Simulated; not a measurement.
# Monte Carlo simulation of the spins in MnS

MnS in the cubic space group Fm3̄m, a = 5.209 Å. Classical Heisenberg spins (512 of them), simulated by Monte Carlo with exchange couplings computed with PBEsol with a Hubbard term (U − J = 4.0 eV on Mn, a chosen value on which the result depends).

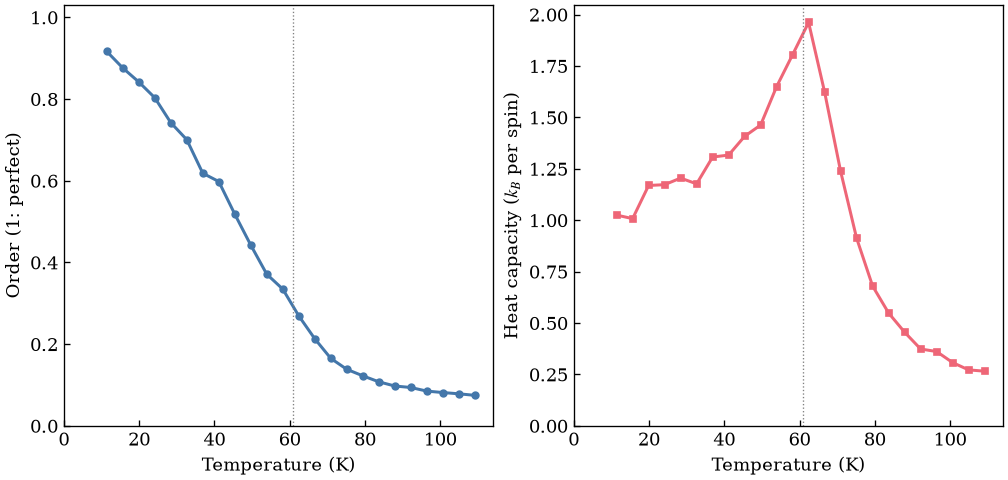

The heat capacity peaks near 61 K, where the antiferromagnetic order breaks down; the grid of temperatures makes this uncertain by some 4 K. Mean-field theory with the same couplings puts the transition at 95 K, about 60 % higher, because it leaves out the fluctuations of neighbouring spins. Couplings and temperature belong to the order that was computed; the real material may order differently. Above the peak a little order remains because the simulated piece of crystal is finite, and the scatter of the points is statistical. Towards low temperature the heat capacity tends to one k_B per spin, not to zero: the spins are classical vectors.

Run time: 2.9 min on 4 threads of Arm Neoverse V1, shared host (SCF, exchange couplings and bands, from a saved state, PBEsol+U, spin-polarised, MnS, 4 atoms, k-mesh 10×10×5, cutoff 420 eV). The earlier runs whose files it reads are not counted.
